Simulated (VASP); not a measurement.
# KCl (Sylvite): K into a neighbouring K vacancy, part 2 of 5

How hard is this move in KCl (Sylvite): K into a neighbouring K vacancy? Both ends are relaxed first, then a band of images between them. The start is a cell from a database of measured crystal structures.

VASP 6.6.1; PBEsol; plane waves and PAW (K_pv, Cl).

So far. Step 2 (Relax the host): The start already met the threshold, so nothing moved.

### 3. Relax the start (continued)

From OUTCAR (step 3):

```text
NELECT = 372

 ion  position               nearest neighbor table
   1  0.001  1.000  0.334-  34 3.12  52 3.12  46 3.12  27 3.16  33 3.16  45 3.16   2 4.43  22 4.44
                            10 4.44  16 4.44   8 4.45   4 4.45   3 4.45  20 4.45  19 4.47   7 4.47
   2  0.003  0.998  0.666-  34 3.11  28 3.11  35 3.14  46 3.17  47 3.17  53 3.20  11 4.41  17 4.42
                             8 4.43   1 4.43  10 4.43   5 4.44   6 4.45   4 4.46  18 4.47  23 4.47
   3  0.002  0.333  1.000-  32 3.09  29 3.12  27 3.13  50 3.15  45 3.16  48 3.19  14 4.43   9 4.45
                             8 4.45  24 4.45  22 4.45   1 4.45   4 4.45  12 4.46   6 4.46   5 4.46
   4  0.000  0.334  0.333-  28 3.11  30 3.14  48 3.15  49 3.15  27 3.15  46 3.18  13 4.42  25 4.42
                            12 4.43   7 4.43   5 4.43   6 4.44   1 4.45   3 4.45  22 4.46  10 4.46
   5  0.000  0.332  0.666-  28 3.13  49 3.15  31 3.15  47 3.16  29 3.16  50 3.17  11 4.40  14 4.43
                             4 4.43   2 4.44  23 4.45  13 4.46   7 4.46   3 4.46  21 4.47  26 4.48
   6  0.999  0.667  0.001-  48 3.14  53 3.14  51 3.15  30 3.15  32 3.16  35 3.18  18 4.42  25 4.42
                             7 4.43  24 4.43   4 4.44  12 4.44  15 4.44   8 4.44   2 4.45   3 4.46
   7  0.001  0.666  0.332-  33 3.12  30 3.13  52 3.14  49 3.15  51 3.15  31 3.16   6 4.43  13 4.43
                             4 4.43  25 4.43  15 4.44  16 4.45   5 4.46   1 4.47   8 4.48  19 4.48
   8  0.003  0.666  0.667-  31 3.12  53 3.13  32 3.14  34 3.14  52 3.18  50 3.19  14 4.41  16 4.42
                             2 4.43  17 4.43   6 4.44   1 4.45   3 4.45  24 4.48   5 4.48   7 4.48
   9  0.334  0.999  0.995-  29 3.10  44 3.10  38 3.17  33 3.17  27 3.20  42 3.24  11 4.37  20 4.41
                            15 4.41  14 4.43   3 4.45  24 4.45  16 4.48  18 4.48   1 4.49  10 4.51
  10  0.334  1.000  0.333-  36 3.11  42 3.13  34 3.13  43 3.15  28 3.16  27 3.16   2 4.43   1 4.44
                            19 4.44  18 4.45  13 4.45  12 4.45  16 4.45  17 4.46   4 4.46  25 4.46
  11  0.330  0.003  0.668-  35 3.12  29 3.12  37 3.14  28 3.16  44 3.16  43 3.21   9 4.37   5 4.40
                             2 4.41  14 4.42  15 4.45  20 4.45  17 4.46  13 4.47  10 4.47  26 4.48
  12  0.333  0.336  0.002-  41 3.08  30 3.11  36 3.12  32 3.14  27 3.14  38 3.18  13 4.38  15 4.41
                            21 4.42   4 4.43   6 4.44  17 4.44  23 4.44  10 4.45   3 4.46  18 4.49
  13  0.332  0.335  0.331-  30 3.10  36 3.13  39 3.13  28 3.17  31 3.17  37 3.18  12 4.38   4 4.42
                            21 4.43   7 4.43  15 4.44  19 4.44  10 4.45  16 4.45   5 4.46  14 4.46
  14  0.331  0.334  0.666-  37 3.11  31 3.12  32 3.14  29 3.15  38 3.17  40 3.17   8 4.41  11 4.42
                             3 4.43   5 4.43   9 4.43  16 4.43  20 4.45  23 4.46  13 4.46  22 4.47
  15  0.332  0.667  0.999-  35 3.11  41 3.11  30 3.14  33 3.15  44 3.16  39 3.17  12 4.41   9 4.41
                            17 4.41  26 4.42  13 4.44   7 4.44   6 4.44  11 4.45  21 4.47  16 4.47
  16  0.333  0.666  0.334-  40 3.13  42 3.14  31 3.14  33 3.15  39 3.15  34 3.15   8 4.42  14 4.43
                             1 4.44   7 4.45  13 4.45  24 4.45  10 4.45  15 4.47  17 4.47  22 4.47
  17  0.334  0.667  0.668-  41 3.10  43 3.12  35 3.13  40 3.15  34 3.18  32 3.20  26 4.41  15 4.41
                             2 4.42   8 4.43  12 4.44  23 4.45  10 4.46   6 4.46  11 4.46  25 4.47
  18  0.668  0.998  0.000-  51 3.12  47 3.13  53 3.15  42 3.16  38 3.17  36 3.17   6 4.42  24 4.43
                            23 4.43  25 4.44  10 4.45  19 4.45  21 4.46  20 4.47   2 4.47   9 4.48
  19  0.666  0.003  0.332-  45 3.12  36 3.14  51 3.15  52 3.16  37 3.16  43 3.18  22 4.40  21 4.40
                            20 4.43  13 4.44  10 4.44  18 4.45   1 4.47  25 4.48   7 4.48  11 4.49
  20  0.665  0.001  0.666-  37 3.12  44 3.13  46 3.13  38 3.15  52 3.16  53 3.17   9 4.41  22 4.43
[...]
52  0.836  0.835  0.497-   1 3.12   7 3.14  19 3.16  20 3.16   8 3.18  26 3.21
  53  0.832  0.830  0.835-  24 3.11   8 3.13   6 3.14  18 3.15  20 3.17   2 3.20

 Found      1 irreducible k-points:

   k-points           NKPTS =      1   k-points in BZ     NKDIM =      1   number of bands    NBANDS=    228

   dimension x,y,z NGX =    56 NGY =   56 NGZ =   56
   dimension x,y,z NGXF=   112 NGYF=  112 NGZF=  112

   ENCUT  =  280.0 eV  20.58 Ry    4.54 a.u.  18.21 18.21 18.21*2*pi/ulx,y,z

 E-fermi :  -2.7901

 k-point     1 :       0.0000    0.0000    0.0000
  band No.  band energies     occupation
    ...
    182      -3.1062      2.00000
    183      -3.1053      2.00000
    184      -3.1050      2.00000
    185      -3.0917      2.00000
    186      -3.0896      2.00000
    187       1.8090      0.00000
    188       3.4755      0.00000
    189       3.4763      0.00000
    190       3.4883      0.00000
    191       3.5555      0.00000
    ...

  Total       -1.5529411     -1.5558080     -1.5610319      0.0395780      0.0505065      0.0214209
  in kB       -1.4791118     -1.4818425     -1.4868181      0.0376964      0.0481053      0.0204026
  external PRESSURE =      -1.4825908 kB  Pullay stress =       0.0000000 kB

  energy-cutoff  :      280.00
  volume of cell :     1682.15
      direct lattice vectors                 reciprocal lattice vectors
     0.000000000  9.439410000  9.439410000    -0.052969412  0.052969412  0.052969412
     9.439410000  0.000000000  9.439410000     0.052969412 -0.052969412  0.052969412
     9.439410000  9.439410000  0.000000000     0.052969412  0.052969412 -0.052969412

 POSITION                                       TOTAL-FORCE (eV/Angst)
 -----------------------------------------------------------------------------------
     12.51725      3.08428      9.44492         0.018230      0.011313     -0.013414
     15.79415     15.79325     18.86808        -0.012830     -0.011643      0.005247
      3.08755      9.44048     12.51623         0.008974      0.000191      0.013585
      6.30101     12.57486     12.57253        -0.006809      0.010334      0.007783
      9.44424     15.79142     12.50842        -0.006864     -0.005944      0.011759
      6.36175      9.43959     15.79651        -0.009724     -0.006297     -0.019648
      9.44520     12.51803     15.78905        -0.004426      0.011931     -0.004043
     12.57513      6.30115      6.29363         0.011753     -0.006677     -0.002937
      9.43529      3.08419     12.51867         0.001899      0.004796      0.010105
     12.57656      6.30355     12.57539         0.006661     -0.008420      0.004338
      6.36033      9.42672      3.08241        -0.008117      0.010586      0.003806
     12.58006     12.57897      6.29137         0.011225      0.008511     -0.001010
      6.30617      6.29314      6.29216        -0.012021     -0.007589     -0.003630
      9.44869      9.43971      6.30331        -0.005905     -0.005892      0.002260
      6.35887      3.08154      9.43954        -0.013558      0.007970     -0.004332
      9.43880      6.31043      9.43253        -0.000824      0.005544     -0.002825
     12.57028      9.43923      9.43367        -0.001949      0.001825      0.001646
      9.43487      6.35115     15.78100         0.001722     -0.006259     -0.006448
      3.09029      9.43861      6.35046         0.005489      0.000452     -0.004793
      6.29583     12.57409      6.29778        -0.000708      0.006078     -0.009052
      3.07888      6.35341      9.42778         0.011071     -0.002351      0.003513
      6.31118      9.43831      9.43302         0.000809     -0.000538      0.000070
      9.44201     12.56104      9.43075        -0.005444      0.010172     -0.002222
      6.30007      6.30348     12.56498        -0.007816     -0.008439      0.018591
      9.44673      9.44720     12.56033        -0.008513     -0.011018      0.003711
     12.57876     12.58053     12.57282         0.012109      0.005431      0.007765
      3.15387      3.16229      3.15666         0.001618     -0.009537     -0.006361
      6.27968      6.27224      3.15364         0.009165      0.012181     -0.010488
      9.44593      9.43496      3.29096        -0.001133      0.005050      0.041809
      6.29056      3.15142      6.27802        -0.003516      0.000398      0.004963
      9.44133      6.27680      6.27186         0.001050      0.003677      0.000666
     12.60754      9.44147      6.27685        -0.008968     -0.002215      0.000119
      9.43982      3.29915      9.43895         0.000553      0.038802     -0.004614
     12.59680      6.28492      9.43866        -0.004237     -0.002688     -0.007445
     15.58303      9.43442      9.43578        -0.040162      0.003416      0.003561
      3.15825      6.28213      6.27472        -0.005936      0.002347      0.005337
      6.28758      9.42741      6.27508         0.000459      0.011982      0.002504
      9.43813     12.59607      6.26946         0.000810     -0.003557      0.008155
[...]
-----------------------------------------------------------------------------------
    total drift:                                0.004546     -0.001756      0.007582

  FREE ENERGIE OF THE ION-ELECTRON SYSTEM (eV)
  ---------------------------------------------------
  free  energy   TOTEN  =      -184.6954537008 eV

  energy  without entropy=     -184.6954537008  energy(sigma->0) =     -184.69545370

 total charge
# of ion       s       p       d       tot
------------------------------------------
    1        0.069   6.090   0.072   6.231
    2        0.069   6.090   0.072   6.232
    3        0.069   6.090   0.072   6.232
    4        0.070   6.093   0.073   6.236
    5        0.069   6.090   0.072   6.231
    6        0.069   6.090   0.072   6.232
    7        0.069   6.090   0.072   6.231
    8        0.070   6.093   0.073   6.236
    9        0.069   6.090   0.072   6.232
   10        0.070   6.093   0.073   6.236
   11        0.069   6.089   0.072   6.230
   12        0.070   6.092   0.073   6.236
   13        0.070   6.093   0.073   6.237
   14        0.074   6.102   0.078   6.254
   15        0.069   6.090   0.072   6.231
   16        0.074   6.102   0.078   6.255
   17        0.074   6.102   0.078   6.254
   18        0.069   6.090   0.072   6.231
   19        0.069   6.090   0.072   6.231
   20        0.070   6.092   0.073   6.235
   21        0.069   6.089   0.072   6.230
   22        0.074   6.102   0.078   6.255
   23        0.074   6.102   0.078   6.254
   24        0.070   6.093   0.073   6.236
   25        0.074   6.102   0.078   6.253
   26        0.070   6.093   0.073   6.236
   27        1.578   3.563   0.000   5.141
   28        1.578   3.563   0.000   5.141
   29        1.578   3.565   0.000   5.143
   30        1.578   3.563   0.000   5.141
   31        1.578   3.561   0.000   5.138
   32        1.578   3.561   0.000   5.139
   33        1.578   3.565   0.000   5.144
   34        1.578   3.561   0.000   5.138
   35        1.578   3.565   0.000   5.143
   36        1.578   3.563   0.000   5.141
   37        1.578   3.561   0.000   5.139
[...]
--------------------------------------------------
tot         44.436 254.621   1.922 300.979

[... 1 part as in an earlier step ...]

[... 2 further parts left out ...]
```

The steps of the relaxation:

```csv
step,energy less that of the first step (eV),largest force (eV/Å)
1,0.0000,0.3533
2,-0.0611,0.3208
3,-0.1964,0.2110
4,-0.2432,0.2555
5,-0.2617,0.1616
6,-0.2820,0.1267
7,-0.3128,0.0627
8,-0.3134,0.0651
9,-0.3180,0.0474
```

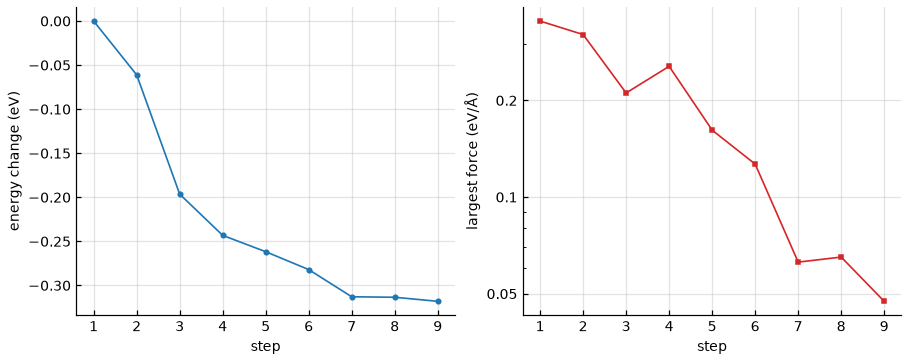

Energy and largest force along the relaxation.

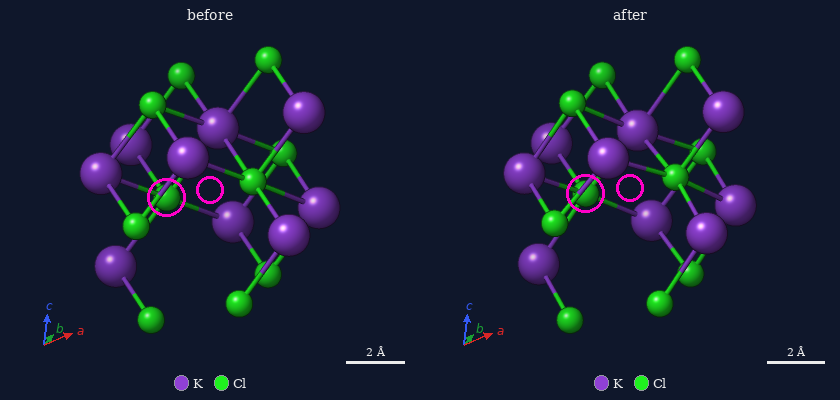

Before and after: the atoms that start within 5 Å of the centre. Cl45, which moves most, is ringed if it is among them. A ring with no atom in it marks the empty centre.

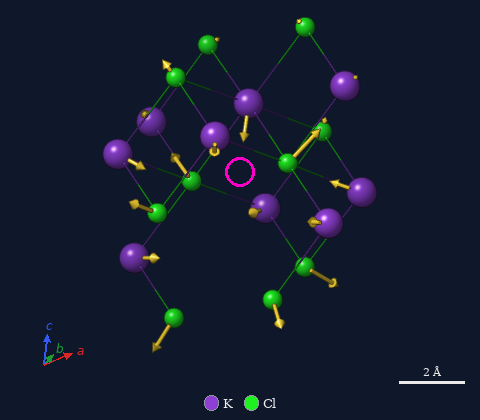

Displacements in the relaxation near the centre, exaggerated; the longest in the cell stands for 0.16 Å. A ring marks the centre wherever it is empty.

The atoms that moved most (Å):

```csv
atom,dx,dy,dz,length
Cl45,0.159,-0.004,0.001,0.159
Cl29,-0.011,-0.018,0.157,0.159
Cl33,0.003,0.152,0.028,0.155
Cl35,-0.147,-0.018,-0.028,0.151
Cl51,-0.012,0.008,-0.135,0.136
Cl47,-0.007,-0.133,0.006,0.134
K1,-0.076,-0.079,-0.001,0.109
K2,0.088,0.043,-0.020,0.100
```

A gap read on the k-mesh alone can miss the band edges.

This step gave:

* electronic cycles: 98
* electrons: 372
* free energy (TOTEN): -184.6955 eV
* Fermi energy: -2.790 eV
* gap on the k-mesh: 4.899 eV
* least direct gap on the k-mesh: 4.899 eV

The run ended after 9 ionic steps, 0.318 eV below its first step, once the forces on the free atoms met EDIFFG = -0.05.

### 4. Relax the end

The end state is relaxed in the same way, so that both ends share their errors.

This cell carries charge -1, set by NELECT and balanced by a uniform background.

Contents of INCAR:

```
SYSTEM = K26Cl27
PREC = Normal
ENCUT = 280
EDIFF = 1E-05
NELM = 120
ISMEAR = 0
SIGMA = 0.05
LREAL = Auto
ALGO = Fast
GGA = PS
NELECT = 372
NBANDS = 228
LORBIT = 11
LWAVE = .FALSE.
LCHARG = .FALSE.
NCORE = 6
LASPH = .TRUE.
IBRION = 2
NSW = 60
ISIF = 2
EDIFFG = -0.05
POTIM = 0.4
MAXMIX = 40
ISYM = 0
```

Contents of POSCAR:

```
K26Cl27
1.0
    0.0000000000      9.4394100000      9.4394100000
    9.4394100000      0.0000000000      9.4394100000
    9.4394100000      9.4394100000      0.0000000000
K Cl
26 27
Direct
    0.0007039317     -0.0012053684      0.0012020484
    0.0016537238     -0.0001702588      0.6655034631
    0.0016081341      0.3321683783      0.0025710971
    0.0004173273      0.3327623978      0.3326490842
    0.0000372913      0.3336646370      0.6665657532
    0.0020401061      0.6634088166     -0.0002823077
    0.0033140163      0.6661437698      0.3313705692
   -0.0013391612      0.6660306614      0.6683472884
    0.3300168089      0.0009026137      0.0051815957
    0.3326043535     -0.0025651479      0.3342466027
    0.3339674499      0.0019640767      0.6650598801
    0.3294859133      0.3372691118     -0.0018971878
    0.3364004862      0.3306223592      0.3326172553
    0.3335609959      0.3369797057      0.6641822429
    0.3304602414      0.6703296706      0.0006170801
    0.3326808513      0.6646375468      0.3339358758
    0.3300148962      0.6693577684      0.6679316290
    0.6651958586      0.0009637585      0.0000987717
    0.6658823343     -0.0016957858      0.3338348922
    0.6665579408     -0.0005983649      0.6663370328
    0.6670940443      0.3345018423     -0.0010483957
    0.6661600302      0.3324314468      0.3335504399
    0.6664344562      0.3346647331      0.6642196996
    0.6674674649      0.6666270276     -0.0023811012
    0.6636771219      0.6653778386      0.3354751244
    0.6649998983      0.6653409150      0.6688833921
    0.1639147892      0.1670324033      0.1679330704
    0.1665908387      0.1671718097      0.4996976890
    0.1696491831      0.1624072513      0.8341905274
    0.1685774825      0.4973374336      0.1660670392
    0.1658994500      0.5006406402      0.5000476623
    0.1663343513      0.5017704129      0.8320836581
    0.1663247442      0.8338384702      0.1651659165
    0.1650387679      0.8331337454      0.5011425309
    0.1630531162      0.8347627131      0.8332171406
    0.4985458964      0.1681800839      0.1652369897
    0.5000411176      0.1646873128      0.5018631112
    0.4984125328      0.1630471059      0.8356267380
    0.4952025306      0.5032511121      0.1699838514
    0.4971604285      0.4990693600      0.5027551767
    0.4997653499      0.4992813145      0.8353803378
    0.4998504194      0.8315574117      0.1678459401
    0.4990316951      0.8328716068      0.5013905739
    0.5003083601      0.8311701491      0.8325469648
    0.8332536246      0.1684034377      0.1670516601
    0.8326397309      0.1657012694      0.5012506311
    0.8341882207      0.1651556206      0.8362598226
    0.8332842386      0.4990293693      0.1663813407
    0.8339146783      0.4988022657      0.4997114564
    0.8321523697      0.5018672607      0.8345147241
    0.8335282171      0.8361825731      0.1658345485
    0.8327592503      0.8331313784      0.4988614173
    0.8319331445      0.8346591641      0.8317644420
```

Contents of KPOINTS:

```
Automatic mesh
0
Gamma
1 1 1
0 0 0
```

PAW data sets: K_pv and Cl (PBE family, release 64).

Run with:

```console
$ mpirun -np 6 vasp_gam
```

What it wrote:

```text
[... set-up lines as in an earlier step ...]
 entering main loop
       N       E                     dE             d eps       ncg     rms          rms(c)
DAV:   1     0.322035129582E+04    0.32204E+04   -0.12312E+05   464   0.958E+02
DAV:   2     0.275678316652E+03   -0.29447E+04   -0.28167E+04   608   0.285E+02
DAV:   3    -0.169289249746E+03   -0.44497E+03   -0.44216E+03   536   0.101E+02
DAV:   4    -0.191206711834E+03   -0.21917E+02   -0.21857E+02   512   0.229E+01
DAV:   5    -0.191560544692E+03   -0.35383E+00   -0.35354E+00   600   0.367E+00BRMIX: very serious problems
 the old and the new charge density differ
 old charge density:   371.00000 new  372.00000
    0.153E+01
RMM:   6    -0.184318677982E+03    0.72419E+01   -0.15220E+01   456   0.450E+00    0.113E+01
RMM:   7    -0.184166749736E+03    0.15193E+00   -0.91361E+00   456   0.330E+00    0.794E+00
RMM:   8    -0.184688264673E+03   -0.52151E+00   -0.27258E+00   456   0.239E+00    0.520E+00
RMM:   9    -0.184359200026E+03    0.32906E+00   -0.40777E-01   456   0.962E-01    0.216E+00
RMM:  10    -0.184341642367E+03    0.17558E-01   -0.39565E-01   456   0.776E-01    0.292E-01
RMM:  11    -0.184353014799E+03   -0.11372E-01   -0.63258E-02   470   0.338E-01    0.517E-01
RMM:  12    -0.184354664996E+03   -0.16502E-02   -0.14489E-02   502   0.158E-01    0.652E-01
RMM:  13    -0.184348604488E+03    0.60605E-02   -0.14632E-02   456   0.159E-01    0.149E-01
RMM:  14    -0.184348731401E+03   -0.12691E-03   -0.32598E-03   458   0.807E-02    0.377E-02
RMM:  15    -0.184348752303E+03   -0.20902E-04   -0.37532E-04   422   0.308E-02    0.225E-02
RMM:  16    -0.184348773434E+03   -0.21131E-04   -0.78377E-05   371   0.146E-02    0.102E-02
RMM:  17    -0.184348789153E+03   -0.15719E-04   -0.99310E-05   366   0.126E-02    0.351E-02
RMM:  18    -0.184348785951E+03    0.32016E-05   -0.80262E-06   271   0.516E-03
   1 F= -.18434879E+03 E0= -.18434879E+03  d E =-.184349E+03
 curvature:   0.00 expect dE= 0.000E+00 dE for cont linesearch  0.000E+00
 trial: gam= 0.00000 g(F)=  0.762E-01 g(S)=  0.000E+00 ort = 0.000E+00 (trialstep = 0.100E+01)
 search vector abs. value=  0.762E-01
 bond charge predicted
       N       E                     dE             d eps       ncg     rms          rms(c)
DAV:   1    -0.184404152713E+03   -0.55364E-01   -0.51556E+00   496   0.340E+00    0.862E-01
RMM:   2    -0.184447755140E+03   -0.43602E-01   -0.31143E-01   456   0.874E-01    0.133E+00
RMM:   3    -0.184419737982E+03    0.28017E-01   -0.11236E-01   456   0.511E-01    0.229E-01
RMM:   4    -0.184420483060E+03   -0.74508E-03   -0.14677E-02   458   0.205E-01    0.224E-01
RMM:   5    -0.184420199462E+03    0.28360E-03   -0.19427E-03   456   0.784E-02    0.122E-01
RMM:   6    -0.184420120496E+03    0.78966E-04   -0.28786E-03   461   0.623E-02    0.616E-02
RMM:   7    -0.184420169463E+03   -0.48967E-04   -0.70361E-04   456   0.415E-02    0.940E-02
RMM:   8    -0.184420104054E+03    0.65408E-04   -0.38686E-04   451   0.282E-02    0.572E-02
RMM:   9    -0.184420082175E+03    0.21879E-04   -0.59609E-05   356   0.144E-02    0.293E-02
RMM:  10    -0.184420071697E+03    0.10478E-04   -0.39463E-05   340   0.860E-03    0.133E-02
RMM:  11    -0.184420071091E+03    0.60623E-06   -0.85812E-06   272   0.475E-03
   2 F= -.18442007E+03 E0= -.18442007E+03  d E =-.712851E-01
[...]
3 F= -.18457375E+03 E0= -.18457375E+03  d E =-.224963E+00
[...]
4 F= -.18459887E+03 E0= -.18459887E+03  d E =-.250087E+00
[...]
5 F= -.18463586E+03 E0= -.18463586E+03  d E =-.287073E+00
[...]
6 F= -.18465544E+03 E0= -.18465544E+03  d E =-.195800E-01
[...]
7 F= -.18468844E+03 E0= -.18468844E+03  d E =-.525854E-01
[...]
8 F= -.18469066E+03 E0= -.18469066E+03  d E =-.547978E-01
 curvature:  -6.61 expect dE=-0.971E-02 dE for cont linesearch -0.532E-04
 trial: gam= 0.19878 g(F)=  0.147E-02 g(S)=  0.000E+00 ort =-0.293E-03 (trialstep = 0.415E+01)
 search vector abs. value=  0.178E-02
 bond charge predicted
       N       E                     dE             d eps       ncg     rms          rms(c)
DAV:   1    -0.184687884963E+03    0.27692E-02   -0.22377E+00   488   0.206E+00    0.669E-01
RMM:   2    -0.184700616952E+03   -0.12732E-01   -0.96312E-02   456   0.508E-01    0.535E-01
RMM:   3    -0.184695783091E+03    0.48339E-02   -0.32931E-02   460   0.254E-01    0.259E-01
RMM:   4    -0.184695806523E+03   -0.23432E-04   -0.53615E-03   456   0.118E-01    0.152E-01
RMM:   5    -0.184695698774E+03    0.10775E-03   -0.22152E-03   459   0.728E-02    0.135E-01
RMM:   6    -0.184695603447E+03    0.95327E-04   -0.27010E-04   455   0.324E-02    0.632E-02
RMM:   7    -0.184695628838E+03   -0.25390E-04   -0.79237E-04   472   0.380E-02    0.576E-02
RMM:   8    -0.184695599182E+03    0.29655E-04   -0.76956E-05   383   0.181E-02    0.507E-02
RMM:   9    -0.184695570328E+03    0.28855E-04   -0.12987E-04   381   0.146E-02    0.168E-02
RMM:  10    -0.184695571030E+03   -0.70248E-06   -0.24671E-05   321   0.862E-03
   9 F= -.18469557E+03 E0= -.18469557E+03  d E =-.491470E-02
 trial-energy change:   -0.004915  1 .order   -0.004965   -0.005861   -0.004068
 step:  13.5714(harm= 13.5714)  dis= 0.04020  next Energy=  -184.700237 (dE=-0.958E-02)
 reached required accuracy - stopping structural energy minimisation
```

Wall time 6.1 min (6 MPI ranks of Intel Xeon Platinum 8375C at 2.90GHz (Ice Lake), shared host); peak memory 1 GiB; 33 min of CPU time.

(Part 2 of 5 ends here.)

[Lines on the potential files, build, host, timing and source positions are cut from VASP's logs without a mark.]

[Logs are printed without paths, hosts, clocks, repeated set-up lines and the standing remarks that a program may print on its own settings, such as how far it seeks lower states.]

[Hosts, paths, dates, database ids (printed as entryN), source tags and the programs' standing remarks are cut or masked in the printed files.]

[Runs that stopped without an error message from VASP are left out.]
